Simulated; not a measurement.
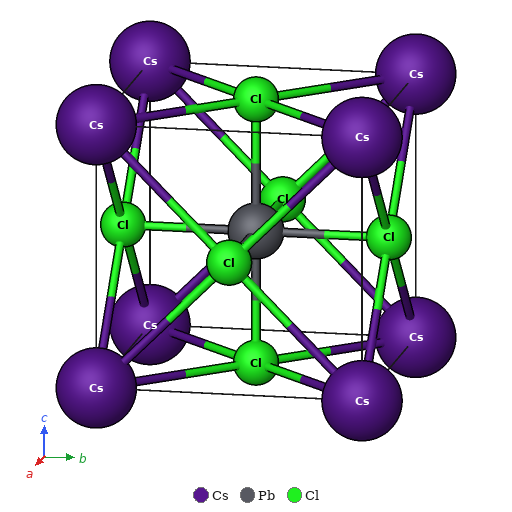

System: CsPbCl₃, space group Pm-3m (No. 221). The picture shows the cell.

The given structure:
```xyz
5
Lattice="5.6767 0.0000 0.0000 0.0000 5.6767 0.0000 0.0000 0.0000 5.6767" Properties=species:S:1:pos:R:3 pbc="T T T"
Cs    0.0000    0.0000    0.0000
Pb    2.8384    2.8384    2.8384
Cl    2.8384    2.8384    0.0000
Cl    0.0000    2.8384    2.8384
Cl    2.8384    0.0000    2.8384
```

Method: Born effective charges by linear response at the zone centre, in units of the proton charge, Cartesian axes of the given cell; DFT, r2SCAN, plane waves, PAW. Level: r2SCAN, no spin polarisation.

periodic directions 3; potentials PAW; wave cutoff 500 eV; k mesh 4×4×4.

Describe the result: the mean Born effective charge of each atom. The cases: Cs; Pb; Cl 1; Cl 2; Cl 3.

The largest in size is that of Pb, 3.87 e, and the charges add up to 0.00 e. Cl 1, Cl 2 and Cl 3 are equally anisotropic; for Cl 1: its diagonal components run from −3.70 to −0.73 e. The Born charge xx, in e, is 1.289 for Cs, 3.873 for Pb, −0.730 for Cl 1, −3.703 for Cl 2 and −0.730 for Cl 3. The Born charge zz, in e, is 1.289 for Cs, 3.873 for Pb, −3.703 for Cl 1, −0.730 for Cl 2 and −0.730 for Cl 3.

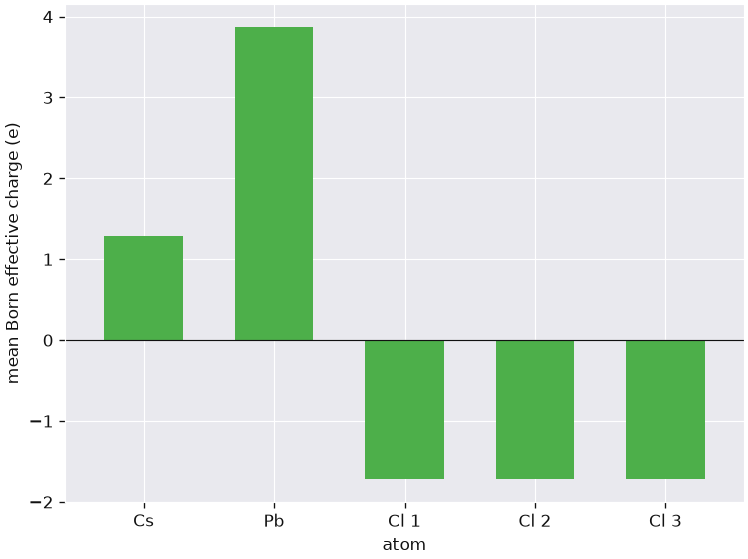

The run behind this (5 atoms in its input) took 1.9 min (wall time) on 2 threads of AMD EPYC 7R13 (Zen 3), with a peak memory of 2 GiB. Command: `dft run input.yaml --threads 2 --pin off --max-ram 29491MiB --backend cpu --events-out ev --progress --plain --runs-dir out`. The host was shared, so the time is rough. The program was a development build.
